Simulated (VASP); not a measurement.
# A VASP study of NbCrP (r2SCAN): structure first, properties next, part 2 of 2

Aim: relax NbCrP with r2SCAN, compute its properties on that cell and hold them against experiment. The start is a computed cell from the Materials Project.

VASP 6.6.1; r2SCAN, spin-polarised from a ferromagnetic start; plane waves and PAW (Nb_sv, Cr_pv, P).

Still holding for the runs below: The magnetic state follows from one typed start and may not be the lowest.

So far, moment of the cell, from the last line of the log (μB): step 2 (relaxing cell and atoms (r2SCAN)) 7.60. The relaxed cell has a, b, c = 6.266, 3.522, 7.397 Å (conventional setting).

## 6. Density of states (r2SCAN)

Here the states are counted by energy and projected on the atoms. The mesh is finer than in the run before.

INCAR

```
SYSTEM = NbCrP
PREC = Accurate
ENCUT = 400
EDIFF = 1E-06
NELM = 100
ISMEAR = -5
SIGMA = 0.05
LREAL = .FALSE.
ALGO = Normal
METAGGA = R2SCAN
LASPH = .TRUE.
NBANDS = 101
ISPIN = 2
MAGMOM = -0.094 -0.094 -0.094 -0.094 1.986 1.986 1.986 1.986 -0.051 -0.051 -0.051 -0.051
LMAXMIX = 4
LORBIT = 11
LWAVE = .FALSE.
LCHARG = .FALSE.
KPAR = 8
NEDOS = 2001
```

POSCAR

```
NbCrP
1.0
    6.2657720832      0.0000000000      0.0000000000
    0.0000000000      3.5223933373      0.0000000000
    0.0000000000      0.0000000000      7.3974006555
Nb Cr P
4 4 4
Direct
    0.5307473135      0.2500000000      0.8269098916
    0.0307473135      0.2500000000      0.6730901084
    0.9692526865      0.7500000000      0.3269098816
    0.4692526865      0.7500000000      0.1730901184
    0.3570116080      0.7500000000      0.5624390798
    0.1429883920      0.2500000000      0.0624390798
    0.8570116080      0.7500000000      0.9375609202
    0.6429883920      0.2500000000      0.4375609202
    0.2688433390      0.2500000000      0.3704867947
    0.7688433390      0.2500000000      0.1295132053
    0.7311566610      0.7500000000      0.6295132053
    0.2311566610      0.7500000000      0.8704867947
```

KPOINTS

```
Automatic mesh
0
Gamma
6 9 5
0 0 0
```

Potentials, in the order of the species: Nb_sv, Cr_pv and P (PBE family, release 64).

Started as:

```console
$ mpirun -np 8 vasp_std
```

Wall time 15 min (8 MPI ranks of AMD EPYC 7R43, shared host); peak memory 7.2 GiB.

With tetrahedra the forces and stress of a metal are not exact derivatives of the energy.

This step gave:

```yaml
scf_cycles: 22
irreducible_k_points: 60
free_energy_toten: -204.6383 eV
pressure: 0.06673 GPa
moment_of_the_cell_from_the_last_line_of_the_log: 7.631 μB
dos_at_the_fermi_level: 3.563 states/eV/cell
```

The density of states has structure finer than the step of the table below, so its rows give means over 1 eV, whole bins alone (the curve runs from -12.0 to 1.21 eV). Peaks (eV: height): total up -5.0: 9.51, -3.0: 13.3, -2.7: 12.7, -0.9: 12.5; total down -4.8: 7.97, -4.4: 7.19, -2.6: 8.36, -2.4: 7.53; Cr d up -2.7: 5.16, -2.0: 4.90, -0.9: 8.95, -0.7: 6.11; Cr d down -1.9: 2.05, -1.5: 2.27, -0.9: 2.79, -0.5: 1.63; Nb d up -3.0: 2.92, -2.7: 2.62, -0.4: 1.33, 1.1: 2.72.

States under -12.0 eV and over 1.2 eV are left out. The density of states by energy, zero at the Fermi level; means over each step; 7 of 14 lines; values in states/eV/cell:

| energy (eV) | total up | total down | Cr d up | Cr d down | Nb d up | Nb d down | P p up |
| --- | --- | --- | --- | --- | --- | --- | --- |
| -9 | 0 | 0 | 0 | 0 | 0 | 0 | 0 |
| -8 | 0.00706 | 0 | 2.6e-4 | 0 | 5.4e-4 | 0 | 0.00138 |
| -7 | 2.91 | 2.16 | 0.239 | 0.0984 | 0.216 | 0.179 | 0.576 |
| -6 | 2.48 | 2.30 | 0.336 | 0.162 | 0.239 | 0.228 | 0.537 |
| -5 | 5.99 | 5.10 | 1.12 | 0.457 | 0.660 | 0.702 | 1.43 |
| -4 | 0.606 | 2.40 | 0.122 | 0.302 | 0.0777 | 0.302 | 0.134 |
| -3 | 6.02 | 1.95 | 2.31 | 0.257 | 1.28 | 0.700 | 0.135 |
| -2 | 5.24 | 4.92 | 2.88 | 1.21 | 0.814 | 1.52 | 0.0750 |
| -1 | 6.04 | 4.27 | 3.92 | 1.78 | 0.872 | 1.09 | 0.0762 |
| 0 | 3.35 | 2.55 | 1.87 | 1.08 | 0.774 | 0.699 | 0.0496 |

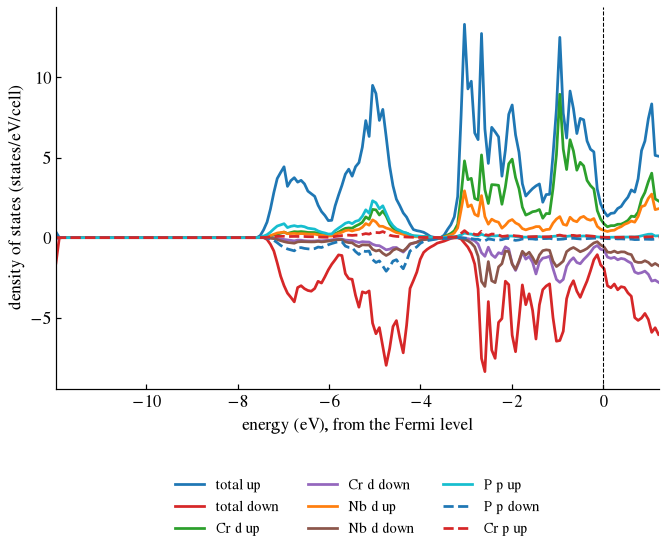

Density of states, plotted against energy. Down spins are drawn negative.

The finer mesh and the other smearing move the Fermi level by +0.01 eV from the 4×6×3 run, a small shift, which tests the Fermi level alone. Of the states within 0.3 eV of the Fermi level, the largest shares in the PAW spheres are Cr d 49 % and Nb d 26 %. The rest lies in smaller channels or between the spheres.

## 7. Field gradients at the nuclei (r2SCAN)

Field gradients probe how far the charge around each nucleus departs from cubic symmetry; LASPH keeps the non-spherical terms inside the spheres.

Edit INCAR of step 6 so:

```diff
@@ -3,5 +3,5 @@
 ENCUT = 400
-EDIFF = 1E-06
+EDIFF = 1E-07
 NELM = 100
-ISMEAR = -5
+ISMEAR = 0
 SIGMA = 0.05
@@ -11,3 +11,3 @@
 LASPH = .TRUE.
-NBANDS = 101
+NBANDS = 85
 ISPIN = 2
@@ -19,2 +19,2 @@
 KPAR = 8
-NEDOS = 2001
+LEFG = .TRUE.
```

POSCAR is that of step 6.

KPOINTS

```
Automatic mesh
0
Gamma
4 6 3
0 0 0
```

Started as:

```console
$ mpirun -np 8 vasp_std
```

It took 5.3 min on 8 MPI ranks; peak memory 3.7 GiB.

Numbers from this step:

| Item | Value |
| --- | --- |
| SCF cycles | 20 |
| bands | 85 |
| irreducible k-points | 24 |
| free energy (TOTEN) | -204.6417 eV |
| pressure | 0.06912 GPa |
| moment of the cell, from the last line of the log | 7.604 μB |

Electric field gradients, by row:

| atom | Vxx (V/Å²) | Vyy (V/Å²) | Vzz (V/Å²) | asymmetry |
| --- | --- | --- | --- | --- |
| Nb1 | 24.05 | 5.394 | -29.45 | 0.634 |
| Nb2 | 24.05 | 5.394 | -29.45 | 0.634 |
| Nb3 | 24.05 | 5.394 | -29.45 | 0.634 |
| Nb4 | 24.05 | 5.394 | -29.45 | 0.634 |
| Cr5 | -8.796 | -7.24 | 16.04 | 0.097 |
| Cr6 | -8.796 | -7.24 | 16.04 | 0.097 |
| Cr7 | -8.796 | -7.24 | 16.04 | 0.097 |
| Cr8 | -8.796 | -7.24 | 16.04 | 0.097 |
| P9 | -12.95 | -4.02 | 16.97 | 0.526 |
| P10 | -12.95 | -4.02 | 16.97 | 0.526 |
| P11 | -12.95 | -4.02 | 16.97 | 0.526 |
| P12 | -12.95 | -4.02 | 16.97 | 0.526 |

The largest gradient, -29.45 V/Å², sits on Nb1 and like sites; times the quadrupole moment of a nucleus that has one, it gives the coupling that NMR and NQR see.

## 8. Outcome

* relaxed volume: 13.61 Å³/atom
* relaxed conventional cell a, b, c: 6.266, 3.522, 7.397 Å
* space group after relaxing, within 0.02 Å: Pnma (No. 62)
* moment of the cell (6×9×5 mesh): 7.63 μB
* largest site moment (6×9×5 mesh): 1.99 μB on Cr5
* band gap: none, a metal
* DOS at the Fermi level: 3.56 states/eV/cell
* largest field gradient Vzz: -29.45 V/Å² on Nb1

**Reading.** With r2SCAN, NbCrP relaxes to 13.61 Å³/atom in space group Pnma, comes out as a metal and keeps moments of up to 1.99 μB (6×9×5 mesh). Band structure (r2SCAN), spin up: Of the bands kept, 1 crosses the Fermi level on this path. Band structure (r2SCAN), spin down: Of the bands kept, 2 cross the Fermi level on this path. Spin-orbit coupling is left out; it would split some degenerate bands. The k-sampling is coarse for a metal, so the Fermi level, moments, pressures and the shape of the cell carry errors. Only the typed magnetic starts were tried, so the magnetic ground state may differ and with it the other results. No search among competing phases was made, and a listed structure need not be the one stable at ambient conditions. All values are for a static lattice at zero temperature.

Computed beside measured:

| quantity | measured | r2SCAN |
| --- | --- | --- |
| lattice constant a (Å) | 6.2275 | 6.266 (+0.6 %) |
| lattice constant b (Å) | 3.5255 | 3.522 (-0.1 %) |
| lattice constant c (Å) | 7.3775 | 7.397 (+0.3 %) |

Measured values from arxiv:2011.03229 (2020).

Verdict: The lattice constant a is off by +0.6 %. The lattice constant b is off by -0.1 %. The lattice constant c is off by +0.3 %. The magnetic state of these runs (an ordered one) need not be that of the sample, so the match is not graded. For lattice constants the calculation has a static lattice, without zero-point motion or thermal expansion (measured at up to 300 K).

[Lines on the potential files, build, host, timing and source positions are cut from VASP's logs without a mark.]

[Logs are printed without paths, hosts, clocks, repeated set-up lines and the standing remarks that a program may print on its own settings, such as how far it seeks lower states.]

[Hosts, paths, dates, database ids (printed as entryN), source tags and the programs' standing remarks are cut or masked in the printed files.]

[A measured line is paired with the nearest computed mode of its activity, which favours agreement.]

[In band tables of VASP the shares of atoms and orbitals are scaled to a sum of 1 inside the atoms' spheres.]
